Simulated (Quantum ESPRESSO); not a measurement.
## CuH2O2 (Spertiniite): which magnetic order is lowest

Aim: find out which collinear order of CuH2O2 (Spertiniite) costs least.

Calculated with Quantum ESPRESSO 7.5; LDA with U = 6 eV on Cu d (ortho-atomic projectors); plane waves with GBRV 1.5 LDA potentials, no spin-orbit coupling.

### Step 1. Starting point

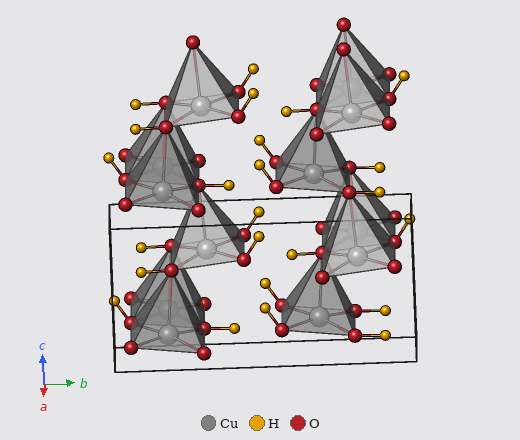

The cell as given, slightly off an axis (copper grey, hydrogen orange, oxygen red). 1×1×2 cells are drawn. This picture shows the conventional cell, with its axes. Some periodic images of atoms are drawn too.

The cell comes from the Crystallography Open Database.

### Step 2. Start 1: ferro ++

The signs are those of the starting moments on the seeded atoms, the atoms that are given a moment.

pw.in

```
&CONTROL
  calculation = 'scf'
  prefix = 'pwscf'
  outdir = './tmp'
  pseudo_dir = './pseudo'
  disk_io = 'nowf'
/
&SYSTEM
  ibrav = 0
  nat = 10
  ntyp = 3
  ecutwfc = 40
  ecutrho = 280
  nbnd = 47
  occupations = 'smearing'
  smearing = 'fd'
  degauss = 0.00367493
  nspin = 2
  starting_magnetization(1) = 0.0526
  starting_magnetization(2) = 0
  starting_magnetization(3) = 0
/
&ELECTRONS
  conv_thr = 2d-08
  electron_maxstep = 150
  mixing_beta = 0.3
/
ATOMIC_SPECIES
Cu     63.5460 cu_lda_v1.2.uspp.F.UPF
H       1.0080 h_lda_v1.4.uspp.F.UPF
O      15.9990 o_lda_v1.2.uspp.F.UPF
CELL_PARAMETERS angstrom
   1.4735500000   -5.2965000000    0.0000000000
   1.4735500000    5.2965000000    0.0000000000
   0.0000000000    0.0000000000    5.2564000000
ATOMIC_POSITIONS crystal
Cu      0.8180000000    0.1820000000    0.2500000000
Cu      0.1820000000    0.8180000000    0.7500000000
H       0.4942000000    0.5058000000    0.4118000000
H       0.5058000000    0.4942000000    0.9118000000
H       0.0999000000    0.9001000000    0.1914000000
H       0.9001000000    0.0999000000    0.6914000000
O       0.4417000000    0.5583000000    0.2534000000
O       0.5583000000    0.4417000000    0.7534000000
O       0.2006000000    0.7994000000    0.1967000000
O       0.7994000000    0.2006000000    0.6967000000
K_POINTS automatic
8 8 4 0 0 0
HUBBARD {ortho-atomic}
U Cu-3d 6.0000
```

Run with:

```console
> OMP_NUM_THREADS=1 mpirun -n 4 pw.x -nk 4 -in pw.in > pw.out
```

The log of the run:

```text
Program PWSCF v.7.5 starts

     Message from routine setup:
     using ibrav=0 with symmetry is DISCOURAGED, use correct ibrav instead

     K-points division:     npool     =       4
     Subspace diagonalization in iterative solution of the eigenvalue problem:

     G-vector sticks info
     --------------------
     sticks:   dense  smooth     PW     G-vecs:    dense   smooth      PW
     Sum        1239     715    253                43839    18841    3959

     Using Slab Decomposition

     bravais-lattice index     =            0
     lattice parameter (alat)  =      10.3891  a.u.
     unit-cell volume          =     553.6928 (a.u.)^3
     number of atoms/cell      =           10
     number of atomic types    =            3
     number of electrons       =        66.00
     number of Kohn-Sham states=           47
     kinetic-energy cutoff     =      40.0000  Ry
     charge density cutoff     =     280.0000  Ry
     scf convergence threshold =      2.0E-08
     mixing beta               =       0.3000
     number of iterations used =            8  plain     mixing
     Exchange-correlation= SLA  PZ   NOGX NOGC
                           (   1   1   0   0   0   0   0)
     Hubbard projectors: ortho-atomic
     Hubbard parameters of DFT+U (Dudarev formulation) in eV:
     U(Cu-3d) =  6.0000

     Internal variables: lda_plus_u =T, lda_plus_u_kind = 0

     Internal variables: orbital_resolved =F, hub_pot_fix =F, apply_U = F

     celldm(1)=  10.389071  celldm(2)=   0.000000  celldm(3)=   0.000000
     celldm(4)=   0.000000  celldm(5)=   0.000000  celldm(6)=   0.000000

     crystal axes: (cart. coord. in units of alat)
               a(1) = (   0.268032  -0.963410   0.000000 )
               a(2) = (   0.268032   0.963410   0.000000 )
               a(3) = (   0.000000   0.000000   0.956116 )

     reciprocal axes: (cart. coord. in units 2 pi/alat)
               b(1) = (  1.865447 -0.518990  0.000000 )
               b(2) = (  1.865447  0.518990 -0.000000 )
               b(3) = ( -0.000000  0.000000  1.045898 )

     PseudoPot. # 1 for Cu read from file:
     cu_lda_v1.2.uspp.F.UPF
     Pseudo is Ultrasoft + core correction, Zval = 19.0
     Generated by new atomic code, or converted to UPF format
     Using radial grid of  867 points,  6 beta functions with:
                l(1) =   0
                l(2) =   0
                l(3) =   1
                l(4) =   1
                l(5) =   2
                l(6) =   2
     Q(r) pseudized with  8 coefficients,  rinner =    1.150   1.150   1.150
                                                       1.150   1.150

     PseudoPot. # 2 for H  read from file:
     h_lda_v1.4.uspp.F.UPF
     Pseudo is Ultrasoft, Zval =  1.0
     Generated by new atomic code, or converted to UPF format
     Using radial grid of  615 points,  2 beta functions with:
                l(1) =   0
                l(2) =   0
     Q(r) pseudized with  8 coefficients,  rinner =    0.700

     PseudoPot. # 3 for O  read from file:
     o_lda_v1.2.uspp.F.UPF
     Pseudo is Ultrasoft + core correction, Zval =  6.0
     Generated by new atomic code, or converted to UPF format
     Using radial grid of  737 points,  5 beta functions with:
                l(1) =   0
                l(2) =   0
                l(3) =   1
                l(4) =   1
                l(5) =   2
     Q(r) pseudized with  8 coefficients,  rinner =    0.900   0.900   0.900
                                                       0.900   0.900

     atomic species   valence    mass     pseudopotential
     Cu               19.00    63.54600     Cu( 1.00)
     H                 1.00     1.00800     H ( 1.00)
     O                 6.00    15.99900     O ( 1.00)

     Starting magnetic structure
     atomic species   magnetization
     Cu              0.053
     H               0.000
     O               0.000

      4 Sym. Ops. (no inversion) found ( 2 have fractional translation)

   Cartesian axes

     site n.     atom                  positions (alat units)
         1        Cu     tau(   1) = (   0.2680322  -0.6127287   0.2390290  )
         2        Cu     tau(   2) = (   0.2680322   0.6127287   0.7170869  )
         3        H      tau(   3) = (   0.2680322   0.0111756   0.3937285  )
         4        H      tau(   4) = (   0.2680322  -0.0111756   0.8717865  )
         5        H      tau(   5) = (   0.2680322   0.7709206   0.1830006  )
         6        H      tau(   6) = (   0.2680322  -0.7709206   0.6610586  )
         7        O      tau(   7) = (   0.2680322   0.1123336   0.2422798  )
         8        O      tau(   8) = (   0.2680322  -0.1123336   0.7203377  )
         9        O      tau(   9) = (   0.2680322   0.5768899   0.1880680  )
        10        O      tau(  10) = (   0.2680322  -0.5768899   0.6661260  )

     number of k points=    63  Fermi-Dirac smearing, width (Ry)=  0.0037
                       cart. coord. in units 2pi/alat
        k(    1) = (   0.0000000   0.0000000   0.0000000), wk =   0.0039062
        k(    2) = (   0.0000000   0.0000000   0.2614746), wk =   0.0078125
        k(    3) = (   0.0000000   0.0000000  -0.5229491), wk =   0.0039062
        k(    4) = (   0.2331809   0.0648737   0.0000000), wk =   0.0156250
        k(    5) = (   0.2331809   0.0648737   0.2614746), wk =   0.0312500
        [... 58 further k-points ...]

     Dense  grid:    43839 G-vectors     FFT dimensions: (  60,  60,  54)

     Smooth grid:    18841 G-vectors     FFT dimensions: (  45,  45,  40)

     Check: negative core charge=   -0.000003
     Generating pointlists ...
     new r_m :   0.1462 (alat units)  1.5188 (a.u.) for type    1
     new r_m :   0.0751 (alat units)  0.7805 (a.u.) for type    2
     new r_m :   0.0751 (alat units)  0.7805 (a.u.) for type    3

     Initial potential from superposition of free atoms

     starting charge      64.0000, renormalised to      66.0000

     STARTING HUBBARD OCCUPATIONS:

     =================== HUBBARD OCCUPATIONS ===================
     ------------------------ ATOM    1 ------------------------
     Tr[ns(  1)] (up, down, total) =   5.00000  3.00000  8.00000
     Atomic magnetic moment for atom   1 =   2.00000
     [... lines left out ...]
     ------------------------ ATOM    2 ------------------------
     Tr[ns(  2)] (up, down, total) =   5.00000  3.00000  8.00000
     Atomic magnetic moment for atom   2 =   2.00000
     [... lines left out ...]
     Number of occupied Hubbard levels =   16.0000

     Atomic wfc used for Hubbard projectors are orthogonalized

     Starting wfcs are   46 randomized atomic wfcs +    1 random wfcs

     Self-consistent Calculation

     iteration #  1     ecut=    40.00 Ry     beta= 0.30
     Davidson diagonalization with overlap
     ethr =  1.00E-02,  avg # of iterations =  5.9

     =================== HUBBARD OCCUPATIONS ===================
     ------------------------ ATOM    1 ------------------------
     Tr[ns(  1)] (up, down, total) =   4.90640  4.07864  8.98504
     Atomic magnetic moment for atom   1 =   0.82776
     [... lines left out ...]
     ------------------------ ATOM    2 ------------------------
     Tr[ns(  2)] (up, down, total) =   4.90640  4.07864  8.98504
     Atomic magnetic moment for atom   2 =   0.82776
     [... lines left out ...]
     Number of occupied Hubbard levels =   17.9701

     total energy              =    -940.39335832 Ry
     estimated scf accuracy    <       1.16412794 Ry

     total magnetization       =     2.00 Bohr mag/cell
     absolute magnetization    =     2.25 Bohr mag/cell

     iteration #  2     ecut=    40.00 Ry     beta= 0.30
     Davidson diagonalization with overlap
     ethr =  1.76E-03,  avg # of iterations =  2.0

     total energy              =    -940.60715846 Ry
     estimated scf accuracy    <       0.12791013 Ry

     total magnetization       =     2.00 Bohr mag/cell
     absolute magnetization    =     2.09 Bohr mag/cell

     iteration #  3     ecut=    40.00 Ry     beta= 0.30
     Davidson diagonalization with overlap
     ethr =  1.94E-04,  avg # of iterations =  3.9

     total energy              =    -940.60613488 Ry
     estimated scf accuracy    <       0.04617211 Ry

     total magnetization       =     2.00 Bohr mag/cell
     absolute magnetization    =     2.09 Bohr mag/cell

     [... further iterations left out ...]

     iteration # 11     ecut=    40.00 Ry     beta= 0.30
     Davidson diagonalization with overlap
     ethr =  1.44E-09,  avg # of iterations =  2.0

     total energy              =    -940.60810852 Ry
     estimated scf accuracy    <       0.00000046 Ry

     total magnetization       =     2.00 Bohr mag/cell
     absolute magnetization    =     2.13 Bohr mag/cell

     iteration # 12     ecut=    40.00 Ry     beta= 0.30
     Davidson diagonalization with overlap
     ethr =  7.01E-10,  avg # of iterations =  1.8

     total energy              =    -940.60810863 Ry
     estimated scf accuracy    <       0.00000005 Ry

     total magnetization       =     2.00 Bohr mag/cell
     absolute magnetization    =     2.13 Bohr mag/cell

     iteration # 13     ecut=    40.00 Ry     beta= 0.30
     Davidson diagonalization with overlap
     ethr =  7.57E-11,  avg # of iterations =  2.0

     total energy              =    -940.60810868 Ry
     estimated scf accuracy    <       0.00000002 Ry

     total magnetization       =     2.00 Bohr mag/cell
     absolute magnetization    =     2.13 Bohr mag/cell

     iteration # 14     ecut=    40.00 Ry     beta= 0.30
     Davidson diagonalization with overlap
     ethr =  3.78E-11,  avg # of iterations =  1.0

     Magnetic moment per site  (integrated on atomic sphere of radius R)
     atom   1 (R=0.146)  charge= 16.3959  magn=  0.7254
     atom   2 (R=0.146)  charge= 16.3959  magn=  0.7254
     atom   3 (R=0.075)  charge=  0.3861  magn= -0.0002
     atom   4 (R=0.075)  charge=  0.3861  magn= -0.0002
     atom   5 (R=0.075)  charge=  0.3337  magn=  0.0035
     atom   6 (R=0.075)  charge=  0.3337  magn=  0.0035
     atom   7 (R=0.075)  charge=  2.0686  magn=  0.0618
     atom   8 (R=0.075)  charge=  2.0686  magn=  0.0618
     atom   9 (R=0.075)  charge=  2.0572  magn=  0.0595
     atom  10 (R=0.075)  charge=  2.0572  magn=  0.0595

     End of self-consistent calculation

     =================== HUBBARD OCCUPATIONS ===================
     ------------------------ ATOM    1 ------------------------
     Tr[ns(  1)] (up, down, total) =   4.94885  4.23653  9.18538
     Atomic magnetic moment for atom   1 =   0.71232
     [... lines left out ...]
     ------------------------ ATOM    2 ------------------------
     Tr[ns(  2)] (up, down, total) =   4.94885  4.23653  9.18538
     Atomic magnetic moment for atom   2 =   0.71232
     [... lines left out ...]
     Number of occupied Hubbard levels =   18.3708

     Number of k-points >= 100: set verbosity='high' to print the bands.

     the Fermi energy is     6.1889 ev

!    total energy              =    -940.60810870 Ry
     estimated scf accuracy    <       0.00000001 Ry
     smearing contrib. (-TS)   =      -0.00000001 Ry
     internal energy E=F+TS    =    -940.60810868 Ry

     The total energy is F=E-TS. E is the sum of the following terms:
     one-electron contribution =    -838.48310246 Ry
     hartree contribution      =     445.87667449 Ry
     xc contribution           =    -107.76966539 Ry
     ewald contribution        =    -440.37103455 Ry
     Hubbard energy            =       0.13901922 Ry

     total magnetization       =     2.00 Bohr mag/cell
     absolute magnetization    =     2.13 Bohr mag/cell

     convergence has been achieved in  14 iterations

=------------------------------------------------------------------------------=
   JOB DONE.
=------------------------------------------------------------------------------=
```

Wall time 69 s (4 MPI ranks of AMD EPYC 9R14 (Zen 4), shared host); peak memory 0.76 GiB; 4.6 min of CPU time.

Spin moment in the atom's sphere by atom:

```
atom  spin moment in the atom's sphere (μB)
 Cu1                                  0.725
 Cu2                                  0.725
  H3                                  0.000
  H4                                  0.000
  H5                                  0.004
  H6                                  0.004
  O7                                  0.062
  O8                                  0.062
  O9                                  0.059
 O10                                  0.059
```

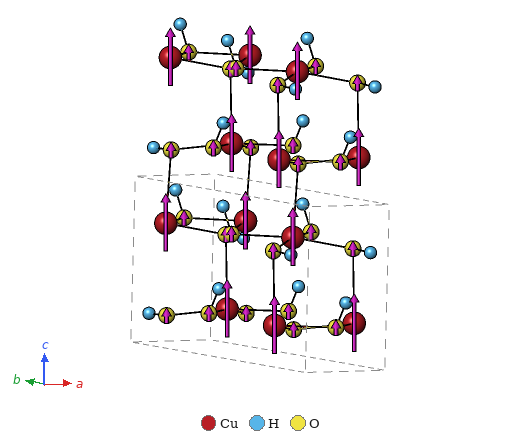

Spin moment in the atom's sphere as arrows, the longest 0.725 μB. Up and down stand for the sign. Arrows give size and sign along the axis of quantisation, drawn up and down the page. Each arrow also spans its atom, so small moments look longer than they are. 1×1×2 conventional cells are drawn. Some periodic images of atoms are drawn too.

This step gave:

```yaml
smearing_term_ts: 1.72e-7 eV
magnetization: 2 μB
absolute_magnetization: 2.132 μB
final_state: ferromagnetic
```

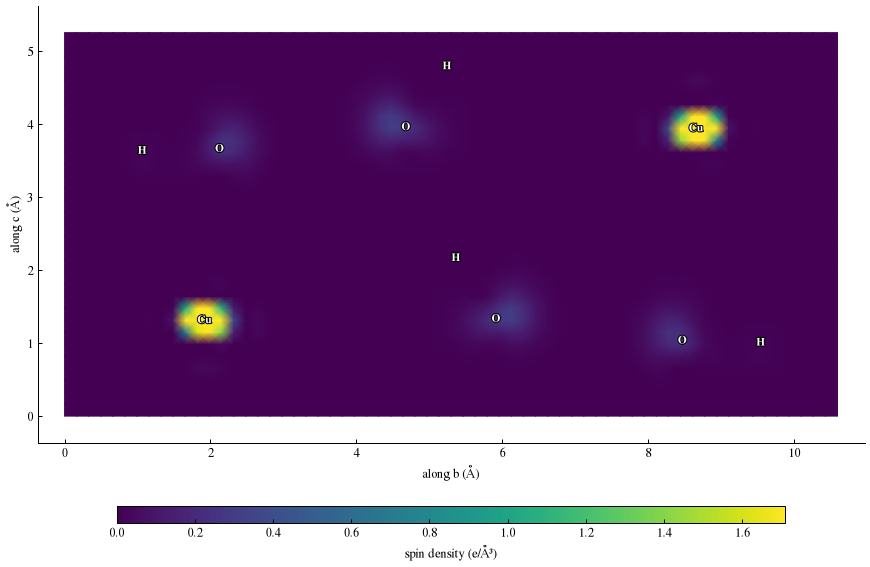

Spin density in the bc plane of the conventional cell at fractional x = 0.000, with atoms of Cu and H and O within 0.2 Å of it.

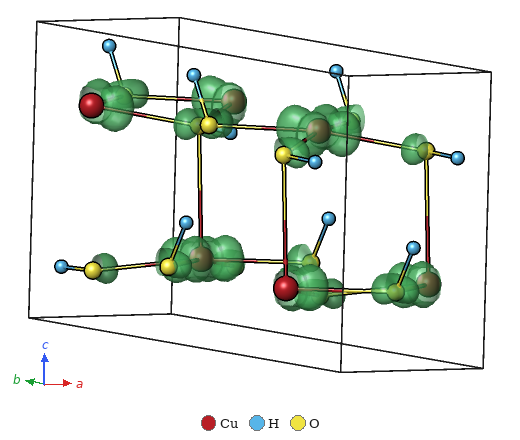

Surface of spin density = 0.16 e/Å³, which holds about 70 % of the integral of its size.

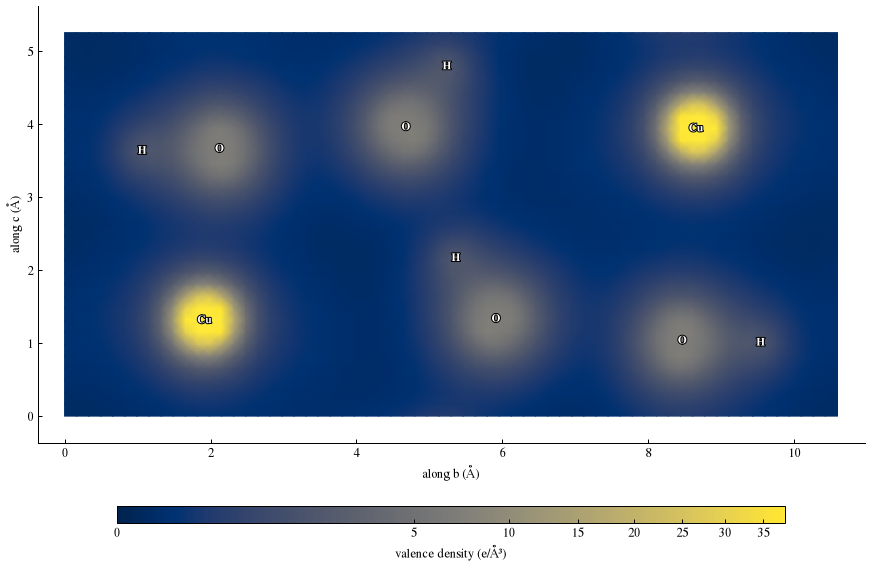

Valence density in the bc plane of the conventional cell at fractional x = 0.000, with atoms of Cu and H and O within 0.2 Å of it. It is the smooth field of the valence electrons, not physical close to the nuclei. The colour scale is stretched toward low values.

(Continued in part 2 of 3.)

[Logs and program files are shortened in this print: banners, set-up blocks, solver, clock and traceback lines can be left out without a mark of their own.]

[Logs are printed without paths, hosts, clocks, repeated set-up lines and the standing remarks that a program may print on its own settings, such as how far it seeks lower states.]

[Hosts, paths, dates, database ids (printed as entryN), source tags and the programs' standing remarks are cut or masked in the printed files.]

[Where a cell is said to come from a database of computed structures, the database is the Materials Project.]
